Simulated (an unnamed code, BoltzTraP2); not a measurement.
# LuCuS2: band edges, effective masses and transport

Wanted: the gap, valleys, effective masses and constant-relaxation-time transport of LuCuS2.

Method: DFT PBEsol, scalar-relativistic, plane waves, PAW, in the unnamed code.

**1. The starting structure**

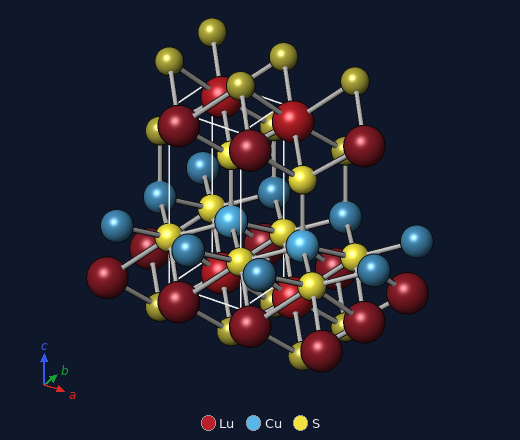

The starting structure, seen slightly off an axis (lutetium red, copper blue, sulfur yellow). 2×1×1 cells are drawn. Some periodic images of atoms are drawn too.

**2. A first look on a coarse mesh**

A coarse mesh with broad smearing shows cheaply whether there is a gap and how far the cell is from rest. The later settings follow from it.

input.yaml

```yaml
crystal:
  lattice:
    - [3.829952, 0.0, 0.0]
    - [-1.914976, 3.316836, 0.0]
    - [0.0, 0.0, 6.065806]
  atoms:
    - { symbol: Lu, position: [0.333333, 0.666667, 0.002866] }
    - { symbol: Cu, position: [0.666667, 0.333333, 0.397677] }
    - { symbol: S, position: [0.666667, 0.333333, 0.77343] }
    - { symbol: S, position: [0.0, 0.0, 0.269028] }
kpoints:
  mp_grid: { grid: [6, 6, 4] }
hamiltonian:
  xc: pbesol
scf:
  occupations: { method: gaussian, width: 0.1 }
output:
  forces: true
  stress: true
  eigenvalues: true
```

Launch:

```
$ dft run input.yaml --threads 2 --pin off --max-ram 5120MiB --backend cpu --events-out ev --progress --plain --runs-dir out
```

Numbers of over 12 decimals in the logs are rounded to 6 here.

The program printed:

```text
Warning: the atoms were moved onto the symmetric positions of the space group found under crystal.symmetry.tolerance 1.0e-5 (fractional; no operation is sought that the atoms, as they stand in a round, miss by more than twice it, and no atom is moved by as much as it), and the run uses the moved positions. Before a round's move an operation carried an atom to 4.79e-6 Å from where it should land, the largest such dist [...]
Engine: dft, x86_64-unknown-linux-gnu
Pseudopotentials: kind: paw
Pseudopotential: Lu, paw, valence charge 25, recommended cutoff 420 eV (normal), Lu.paw
Pseudopotential: Cu, paw, valence charge 19, recommended cutoff 420 eV (normal), Cu.paw
Pseudopotential: S, paw, valence charge 6, recommended cutoff 420 eV (normal), S.paw
Functional definition: PBEsol
  exchange = pbesol_x
  correlation = pbesol_c
Crystal: 4 atoms, lattice volume = 77.056 Å³
Basis set: ecut = 420 eV, 1497 PW (Γ), exchange–correlation on 54×54×90 points (8 copies of the dense FFT grid, shifted against one another)
Bands: 34, of which v1, the nominal top of the filled ones, is band 28 counted from 1 (27 counted from 0)
Symmetry: 6 space group operations
Space group: P3m1 (ITA 156), of the structure as read, at distance tolerance 4.3e-5 Å
k-points: 24 of 144 (time reversal used)
Non-local potential: Lu, projectors of the file, l = 0: 3, l = 1: 2, l = 2: 2, l = 3: 3
Non-local potential: Cu, projectors of the file, l = 0: 3, l = 1: 2, l = 2: 3, l = 3: 1
Non-local potential: S, projectors of the file, l = 0: 2, l = 1: 2, l = 2: 2
PAW form: soft (Blöchl's): semilocal exchange-correlation on the pseudo side does not see the compensation charge
PAW frozen core: Lu, regenerated for the run's functional, and the local potential with it (the file was generated under x = pbe(κ = 0.804, μ = 0.219515), c = pbe(β = 0.066725))
PAW frozen core: Cu, regenerated for the run's functional, and the local potential with it (the file was generated under x = pbe(κ = 0.804, μ = 0.219515), c = pbe(β = 0.066725))
PAW frozen core: S, regenerated for the run's functional, and the local potential with it (the file was generated under x = pbe(κ = 0.804, μ = 0.219515), c = pbe(β = 0.066725))
PAW one-centre angular grid: Lu, 590 points (default); XC on 64 Gauss nodes
PAW one-centre angular grid: Cu, 590 points (default); XC on 64 Gauss nodes
PAW one-centre angular grid: S, 110 points (default); XC on 64 Gauss nodes
Initial density: superposition of atomic densities (neutral atoms: chi_scale 0, normalization atom), corrected by the library's trained network
Initial wavefunctions: pseudopotential atomic-orbital guess
Functional: x = pbesol(κ = 0.804, μ = 0.123457), c = pbesol(β = 0.046)
SCF iter   1: F=—  HF=-22975.586725 eV  |F-HF|=—  |Δ(HF+E_count)|=         —  Δρ=1.11e-2  dr2=7.82e-2  ethr=1.77e-3  ⟨swp⟩=6.3  Hψ=3998  notcnv=0
preconditioner: auto → Resta (q_TF=auto, 2.587 Å⁻¹)  ε∞=7.4  [insulator: Δε(μ)=1.151 eV  Ē_g=11.365 eV  σ=0.100 eV  W_gap=1.00  n_scr=22 (ndim 8)  ℏωp=28.7 eV  f_vac=0.063  D(μ)=0.00/eV (n_scr^D=0)  ε∞_Penn≈7.4]
SCF iter   2: F=—  HF=-22975.582536 eV  |F-HF|=—  |Δ(HF+E_count)|=   4.19e-3  Δρ=9.84e-3  dr2=5.05e-2  ethr=1.40e-4  ⟨swp⟩=2.6  Hψ=1869  notcnv=0  defer=43
SCF iter   3: F=—  HF=-22975.571119 eV  |F-HF|=—  |Δ(HF+E_count)|=   1.14e-2  Δρ=2.84e-3  dr2=6.19e-3  ethr=9.01e-5  ⟨swp⟩=2.0  Hψ=1499  notcnv=0  defer=19
automatic band count: iteration 3 solves 33 bands in place of 34: the levels show a gap, and the empty bands left out lie too high to hold charge; the band table lists the bands solved (type scf.n_extra_bands for more)
SCF iter   4: F=—  HF=-22975.569922 eV  |F-HF|=—  |Δ(HF+E_count)|=   1.20e-3  Δρ=6.51e-4  dr2=3.71e-4  ethr=1.11e-5  ⟨swp⟩=2.0  Hψ=1575  notcnv=0  defer=14
SCF iter   5: F=—  HF=-22975.569889 eV  |F-HF|=—  |Δ(HF+E_count)|=   3.33e-5  Δρ=3.35e-4  dr2=9.54e-5  ethr=6.62e-7  ⟨swp⟩=2.5  Hψ=1591  notcnv=0
automatic band count: iteration 5 solves 32 bands in place of 33: the levels show a gap, and the empty bands left out lie too high to hold charge; the band table lists the bands solved (type scf.n_extra_bands for more)
SCF iter   6: F=—  HF=-22975.569880 eV  |F-HF|=—  |Δ(HF+E_count)|=   9.09e-6  Δρ=1.08e-4  dr2=1.42e-5  ethr=1.70e-7  ⟨swp⟩=2.0  Hψ=1330  notcnv=0
SCF iter   7: F=—  HF=-22975.569890 eV  |F-HF|=—  |Δ(HF+E_count)|=   1.01e-5  Δρ=9.84e-5  dr2=4.95e-6  ethr=2.53e-8  ⟨swp⟩=2.0  Hψ=1408  notcnv=0
SCF iter   8: F=—  HF=-22975.569891 eV  |F-HF|=—  |Δ(HF+E_count)|=   5.76e-7  Δρ=2.63e-5  dr2=8.36e-7  ethr=8.84e-9  ⟨swp⟩=2.1  Hψ=1389  notcnv=0
SCF iter   9: F=-22975.569891 eV  HF=-22975.569891 eV  |F-HF|=2.65e-8  |Δ(HF+E_count)|=   1.88e-7  Δρ=1.34e-5  dr2=8.58e-8  ethr=1.79e-10  ⟨swp⟩=6.5  Hψ=5025  notcnv=0
SCF 1 converged in 9 iterations: F = -22975.569891 eV  dr2 = 8.58e-8
  greatest PAW one-centre occupation: 1.000 electrons in one spin orbital (limit 2), on the Cu atom at site 1 (counted from 0), in its partial waves of l = 0
SCF converged after 9 iterations
Free energy (F): -22975.569891 eV
Harris-Foulkes:  -22975.569891 eV  (|F-HF|=2.65e-8)
Internal energy: -22975.569891 eV  (E = F + TS)
E sigma→0 (E₀):  -22975.569891 eV
Fermi energy:    11.355661 eV
--- Per-component energies (eV) ---
  E_band       = -491.519661
  E_kinetic    = 936.022359
  E_local      = -13145.416596  (includes V_loc(G=0)·N_el)
  E_nonlocal   = 1037.540723
  E_hartree    = 5675.456610
  E_xc         = -498.975006
  E_vxc        = -549.302443  (∫ρ·V_xc dr)
  E_paw        = -10056.297490  (= ΣΔE_a)
  E_vpaw       = -121.265896  (= ΣTr[D̂ρ^β])
  E_aug_tail   = 0.000291  (compensation charges beyond the density's cutoff)
  E_ewald      = -6925.423050
  E_core_change = 1.522268  (= ΣΔE_core)
  E_smearing   = -0.000000  (= −TS)
  E_closure    = -0.000000  (closes the sum)
  Σ components = -22975.569891   (vs F -22975.569891, Δ=0.00e0)
--- Forces (eV/Å), atoms counted from 1 ---
  atom   1  Lu     0.00000000     0.00000000     0.12507720
  atom   2  Cu     0.00000000    -0.00000000    -0.11076497
  atom   3  S      0.00000000     0.00000000    -0.13920415
  atom   4  S      0.00000000    -0.00000000     0.12483733
  max |Σ_I F_I| component: 5.46e-5 eV/Å
--- Stress (GPa, compression-positive) ---
       -2.024070       0.000000       0.000000
        0.000000      -2.024070       0.000000
        0.000000       0.000000      -2.289515
  P = ⅓ Tr σ = -2.1126 GPa (-21.126 kbar)
--- Band table (eV; the first three rows and the last of 24) ---
  k-point 0: bands = [... 24 lower, 8.6616, 10.5399, 10.7181, 10.7181, 12.4924, 13.3563, 13.3563, 13.3924]
  k-point 1: bands = [... 24 lower, 8.8000, 9.9244, 10.4944, 10.4944, 12.6194, 13.2647, 13.2647, 14.1340]
  k-point 2: bands = [... 24 lower, 8.9736, 9.4891, 10.2429, 10.2429, 12.6568, 13.1959, 13.1959, 14.7024]
  k-point 23: bands = [... 24 lower, 8.6371, 9.0868, 9.2973, 9.3944, 13.4146, 14.0947, 14.3031, 15.7262]
```

Run time: 1.9 s. Hardware: 2 threads of AMD EPYC 9R45, shared host; peak memory 0.42 GiB.

Numbers from this step:

- free energy: -22975.5699 eV
- pressure: -2.113 GPa
- energy per atom: -5743.8925 eV
- volume per atom: 19.26 Å³
- VBM k: 0, 0, 0
- CBM k: 0, -0.5, -0.5
- gap on the ground-state mesh: 1.278 eV
- direct gap on the ground-state mesh: 1.774 eV

Force by atom:

| atom | x (eV/Å) | y (eV/Å) | z (eV/Å) | size |
| --- | --- | --- | --- | --- |
| Lu1 | 0.000 | 0.000 | 0.125 | 0.125 |
| Cu2 | 0.000 | 0.000 | -0.111 | 0.111 |
| S3 | 0.000 | 0.000 | -0.139 | 0.139 |
| S4 | 0.000 | 0.000 | 0.125 | 0.125 |

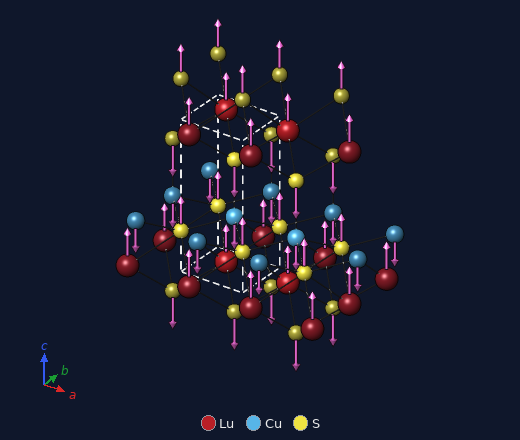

Force as arrows, the longest 0.139 eV/Å. 2×1×1 cells are drawn. Some periodic images of atoms are drawn too.

The cell starts stretched (-2.1 GPa), and the mesh shows a gap of 1.28 eV.

**3. Relaxing the structure**

Band edges move by tens of meV for each per cent of volume, so cell and ions are relaxed before anything is read from the bands.

input.yaml, the sections that differ from step 2:

```yaml
kpoints:
  mp_grid: { grid: [9, 9, 6] }
scf:
  occupations: { method: gaussian, width: 0.02 }
relax:
  adjacent_minimum: "off"
  f_tol: 0.005
  max_steps: 80
  cell: { stress_tol: 0.05 }
# crystal, hamiltonian, output: as in step 2
```

The program printed:

```text
[...]
Crystal: 4 atoms, lattice volume = 77.056 Å³
Basis set: ecut = 420 eV, 1497 PW (Γ), exchange–correlation on 54×54×90 points (8 copies of the dense FFT grid, shifted against one another)
Bands: 34, of which v1, the nominal top of the filled ones, is band 28 counted from 1 (27 counted from 0)
Symmetry: 6 space group operations
[...]
k-points: 62 of 486 (time reversal used)
[...]
SCF iter   1: F=—  HF=-22975.592343 eV  |F-HF|=—  |Δ(HF+E_count)|=         —  Δρ=1.12e-2  dr2=7.98e-2  ethr=1.77e-3  ⟨swp⟩=6.3  Hψ=10611  notcnv=0
[...]
SCF iter   9: F=-22975.574824 eV  HF=-22975.574824 eV  |F-HF|=1.62e-8  |Δ(HF+E_count)|=   1.24e-7  Δρ=1.20e-5  dr2=7.62e-8  ethr=1.79e-10  ⟨swp⟩=11.4  Hψ=14594  notcnv=0
SCF 1 converged in 9 iterations: F = -22975.574824 eV  dr2 = 7.62e-8
[...]
relax step   1: F+E_penalty+E_count = -22975.57482367 eV  Δ(F+E_penalty+E_count) = +0.000e0 eV  max|allowed force component| = 1.386e-1 eV/Å  Δτ_max = 0.0000 Å  P = -2.135 GPa  Ω = 77.056 Å³  (9 SCF iters, dr2 threshold 1.00e-7 eV, accepted)
Crystal: 4 atoms, lattice volume = 75.251 Å³
Basis set: ecut = 420 eV, 1461 PW (Γ), exchange–correlation on 54×54×90 points (8 copies of the dense FFT grid, shifted against one another)
[...]
iter 1 solved again at ethr=1.47e-4 eV; its pass at ethr=3.10e-3 eV (dr2=8.21e-2 eV) is discarded
[...]
SCF iter   9: F=-22975.588308 eV  HF=-22975.588308 eV  |F-HF|=2.25e-8  |Δ(HF+E_count)|=   3.46e-7  Δρ=1.16e-5  dr2=6.60e-8  ethr=7.14e-10  ⟨swp⟩=10.9  Hψ=14087  notcnv=0
SCF 2 converged in 9 iterations: F = -22975.588308 eV  dr2 = 6.60e-8
relax step   2: F+E_penalty+E_count = -22975.58830818 eV  Δ(F+E_penalty+E_count) = -1.348e-2 eV  max|allowed force component| = 3.191e-1 eV/Å  Δτ_max = 0.0241 Å  P = -0.146 GPa  Ω = 75.251 Å³  energy of the carried Pulay correction = +5.281e-4 eV  (9 SCF iters, dr2 threshold 4.00e-7 eV, accepted)
Crystal: 4 atoms, lattice volume = 74.695 Å³
[...]
SCF iter   7: F=-22975.594843 eV  HF=-22975.594844 eV  |F-HF|=6.98e-8  |Δ(HF+E_count)|=   1.64e-7  Δρ=1.42e-5  dr2=2.53e-7  ethr=7.14e-10  ⟨swp⟩=10.3  Hψ=14114  notcnv=0
SCF 3 converged in 7 iterations: F = -22975.594843 eV  dr2 = 2.53e-7
relax step   3: F+E_penalty+E_count = -22975.59484348 eV  Δ(F+E_penalty+E_count) = -6.535e-3 eV  max|allowed force component| = 1.232e-1 eV/Å  Δτ_max = 0.0304 Å  P = +0.175 GPa  Ω = 74.695 Å³  energy of the carried Pulay correction = +6.935e-4 eV  (7 SCF iters, dr2 threshold 4.00e-7 eV, accepted)
[...]
relax step   4: F+E_penalty+E_count = -22975.59590296 eV  Δ(F+E_penalty+E_count) = -1.059e-3 eV  max|allowed force component| = 4.026e-2 eV/Å  Δτ_max = 0.0189 Å  P = +0.179 GPa  Ω = 74.711 Å³  energy of the carried Pulay correction = +6.887e-4 eV  (7 SCF iters, dr2 threshold 4.00e-7 eV, accepted)
[...]
relax step   5: F+E_penalty+E_count = -22975.59672178 eV  Δ(F+E_penalty+E_count) = -8.188e-4 eV  max|allowed force component| = 8.967e-3 eV/Å  Δτ_max = 0.0017 Å  P = -0.046 GPa  Ω = 74.893 Å³  energy of the carried Pulay correction = +6.343e-4 eV  (6 SCF iters, dr2 threshold 4.00e-7 eV, accepted)
[...]
relax step   6: F+E_penalty+E_count = -22975.59679481 eV  Δ(F+E_penalty+E_count) = -7.303e-5 eV  max|allowed force component| = 9.203e-4 eV/Å  Δτ_max = 0.0018 Å  P = +0.002 GPa  Ω = 74.862 Å³  energy of the carried Pulay correction = +6.435e-4 eV  (6 SCF iters, dr2 threshold 2.98e-8 eV, accepted)
[...]
SCF iter   8: F=-22975.596146 eV  HF=-22975.596146 eV  |F-HF|=0.00e0  |Δ(HF+E_count)|=  1.46e-11  Δρ=1.03e-7  dr2=8.33e-12  ethr=1.00e-12  ⟨swp⟩=6.0  Hψ=10526  notcnv=0
SCF 7 converged in 8 iterations: F = -22975.596146 eV  dr2 = 8.33e-12
relax step   7: F+E_penalty+E_count = -22975.59614591 eV  Δ(F+E_penalty+E_count) = +6.489e-4 eV  max|allowed force component| = 8.754e-4 eV/Å  Δτ_max = 0.0000 Å  P = +0.002 GPa  Ω = 74.862 Å³  stress off target by 7.12e-3 GPa  SCF on the basis re-selected at this cell (its energy is not comparable with the rows above)  (8 SCF iters)
basis re-selected at this cell: Δ(F+E_penalty+E_count) = +6.489e-4 eV, ΔP = -0.000 GPa vs the last step (what re-selecting the basis moved, of the pressure what is left beyond the Pulay correction that the steps carried, after the strain that the cell walked since its last selection, with what the two solves' SCF thresholds leave and, on support functions, any second-order correction that the steps lacked; it is no m [...]
SCF converged after 8 iterations
Free energy (F): -22975.596146 eV
[...]
Internal energy: -22975.596146 eV  (E = F + TS)
E sigma→0 (E₀):  -22975.596146 eV
Fermi energy:    11.802755 eV
[...]
--- Forces (eV/Å), atoms counted from 1 ---
  atom   1  Lu    -0.00000000     0.00000000     0.00087502
  atom   2  Cu     0.00000000    -0.00000000    -0.00084882
  atom   3  S      0.00000000     0.00000000    -0.00055464
  atom   4  S      0.00000000    -0.00000000     0.00052697
  max |Σ_I F_I| component: 1.48e-6 eV/Å
--- Stress (GPa, compression-positive) ---
       -0.000955       0.000000       0.000000
        0.000000      -0.000955       0.000000
        0.000000       0.000000       0.007116
  P = ⅓ Tr σ = 0.0017 GPa (0.017 kbar)
--- Band table (eV; the first three rows and the last of 62) ---
  k-point 0: bands = [... 24 lower, 9.0460, 11.0065, 11.1945, 11.1945, 12.9926, 13.8010, 13.8010, 13.8661, ... 2 higher]
  k-point 1: bands = [... 24 lower, 9.1225, 10.6522, 11.0759, 11.0759, 13.0446, 13.7503, 13.7503, 14.2659, ... 2 higher]
  k-point 2: bands = [... 24 lower, 9.2935, 10.1134, 10.8243, 10.8243, 13.0757, 13.6695, 13.6695, 14.9203, ... 2 higher]
  k-point 61: bands = [... 24 lower, 8.9365, 9.3808, 9.5987, 9.7629, 13.8435, 14.6055, 14.7897, 16.3463, ... 2 higher]
--- Relaxed structure (6 steps of the walk, 6 accepted, 1 SCFs on fresh bases) ---
  F+E_penalty+E_count = -22975.59614591 eV   max|allowed force component| = 8.754e-4 eV/Å   (the final SCF, on the basis selected at the relaxed cell)
  cell:  # Å, volume = 74.8624 Å³
    - [3.799102, 0, -5.8620065595667275e-18]
    - [-1.899551, 3.290119, 2.9310032797833468e-18]
    - [-9.28413544065284e-18, 0, 5.989230]
  atoms:
    - { symbol: Lu, position: [0.333333, 0.666667, 0.00529068] }
    - { symbol: Cu, position: [0.666667, 0.333333, 0.392473] }
    - { symbol: S, position: [0.666667, 0.333333, 0.770820] }
    - { symbol: S, position: [6.539471744758679e-17, -2.775557561562891e-17, 0.274417] }
```

Run time: 20 s. Hardware: 2 threads; peak memory 0.52 GiB; 40 s of CPU time.

The steps of the relaxation:

| step | energy less that of the first step (eV) | largest force component (eV/Å) | pressure (GPa) | volume (Å³) |
| --- | --- | --- | --- | --- |
| 1 | 0.0000 | 0.1386 | -2.14 | 77.06 |
| 2 | -0.0135 | 0.3191 | -0.15 | 75.25 |
| 3 | -0.0200 | 0.1232 | 0.17 | 74.69 |
| 4 | -0.0211 | 0.0403 | 0.18 | 74.71 |
| 5 | -0.0219 | 0.0090 | -0.05 | 74.89 |
| 6 | -0.0220 | 0.0009 | 0.00 | 74.86 |
| 7* | -0.0213 | 0.0009 | 0.00 | 74.86 |

Relaxation steps marked * repeat the geometry before them on a plane-wave basis chosen anew for their cell, so energy and pressure can jump there.

Forces are held to the 6 operations that the run works with; a distortion that breaks them can't arise in this run.

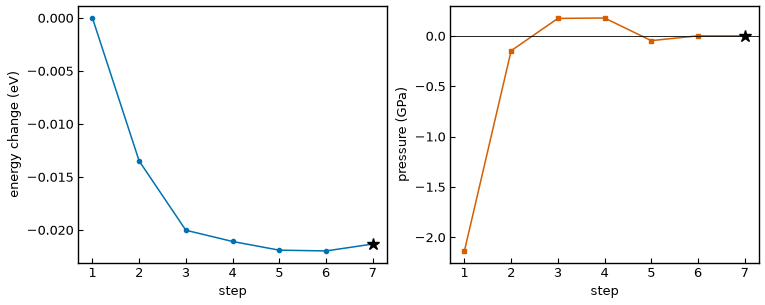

Energy and pressure along the relaxation. Stars mark steps on a basis chosen anew.

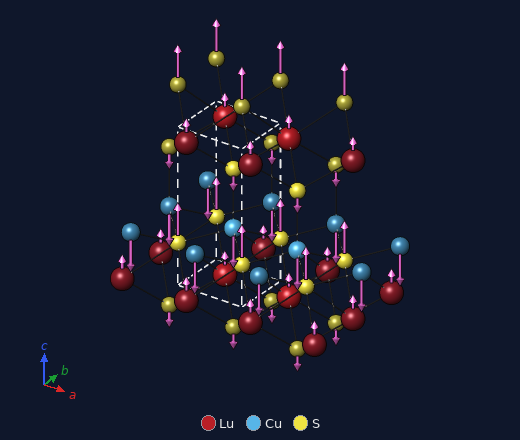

Displacements in the relaxation, exaggerated, measured against the changing cell; the longest in the cell stands for 0.03 Å. 2×1×1 cells are drawn. Some periodic images of atoms are drawn too.

| conventional cell, symmetrised | before | after | change |
| --- | --- | --- | --- |
| a (Å) | 3.830 | 3.799 | -0.8 % |
| b (Å) | 3.830 | 3.799 | -0.8 % |
| c (Å) | 6.066 | 5.989 | -1.3 % |
| volume (Å³/atom) | 19.26 | 18.72 | -2.8 % |

The atoms that moved most (Å, as changes of fractional coordinates times the final cell):

| atom | dx | dy | dz | length |
| --- | --- | --- | --- | --- |
| S4 | 0.000 | 0.000 | 0.032 | 0.032 |
| Cu2 | 0.000 | 0.000 | -0.031 | 0.031 |
| S3 | 0.000 | 0.000 | -0.016 | 0.016 |
| Lu1 | 0.000 | 0.000 | 0.015 | 0.015 |

This step gave:

```yaml
free_energy: -22975.5961 eV
pressure: 0.001735 GPa
energy_per_atom: -5743.8990 eV
volume_per_atom: 18.72 Å³
cbm_k: 0, 0.4444, -0.5
gap_on_the_ground_state_mesh: 1.217 eV
direct_gap_on_the_ground_state_mesh: 1.798 eV
```

The relaxation ends with a largest force component of 8.8e-4 eV/Å and a pressure of 0.00 GPa.

**4. Tighter thresholds**

The runs that follow take small differences, which need a base closer to rest than an ordinary relaxation gives.

input.yaml

```yaml
crystal:
  lattice:
    - [3.7991017424, 0.0, 0.0]
    - [-1.8995508712, 3.2901186205, 0.0]
    - [0.0, 0.0, 5.9892302189]
  atoms:
    - { symbol: Lu, position: [0.3333333333, 0.6666666667, 0.0052906783] }
    - { symbol: Cu, position: [0.6666666667, 0.3333333333, 0.3924733493] }
    - { symbol: S, position: [0.6666666667, 0.3333333333, 0.7708199737] }
    - { symbol: S, position: [0.0, 0.0, 0.2744169988] }
kpoints:
  mp_grid: { grid: [9, 9, 6] }
hamiltonian:
  xc: pbesol
scf:
  occupations: { method: fixed }
output:
  forces: true
  stress: true
  eigenvalues: true
relax:
  adjacent_minimum: "off"
  f_tol: 0.001
  max_steps: 60
  cell: { stress_tol: 0.01 }
```

The program printed:

```text
[...]
Crystal: 4 atoms, lattice volume = 74.862 Å³
Basis set: ecut = 420 eV, 1461 PW (Γ), exchange–correlation on 54×54×90 points (8 copies of the dense FFT grid, shifted against one another)
Bands: 34, of which v1, the nominal top of the filled ones, is band 28 counted from 1 (27 counted from 0)
Symmetry: 6 space group operations
[...]
k-points: 62 of 486 (time reversal used)
[...]
cell:  # Å, volume = 74.8624 Å³
    - [3.799102, 0.0, 0.0]
    - [-1.899551, 3.290119, 0.0]
    - [0.0, 0.0, 5.9892302189]
  atoms:
    - { symbol: Lu, position: [0.333333, 0.666667, 0.00529068] }
    - { symbol: Cu, position: [0.666667, 0.333333, 0.392473] }
    - { symbol: S, position: [0.666667, 0.333333, 0.770820] }
    - { symbol: S, position: [-3.2381504885438934e-17, -1.8503717076008884e-17, 0.274417] }
[key lines of the parts left out:]
SCF converged after 9 iterations
Free energy (F): -22975.596146 eV
Fermi energy:    11.194498 eV
P = ⅓ Tr σ = 0.0017 GPa (0.017 kbar)
```

Run time: 6.3 s. Hardware: 2 threads; peak memory 0.51 GiB.

Little changed from the start: no atom moved by 0.005 Å and no cell edge by 0.1 %.

This step gave:

```yaml
pressure: 0.001737 GPa
```

(Part 1 of 3 ends here.)

[Launcher and loader lines and one remark on files are left out of these logs.]

[Logs are printed without paths, hosts, clocks, repeated set-up lines and the standing remarks that a program may print on its own settings, such as how far it seeks lower states.]

[Hosts, paths, dates, database ids (printed as entryN), source tags and the programs' standing remarks are cut or masked in the printed files.]
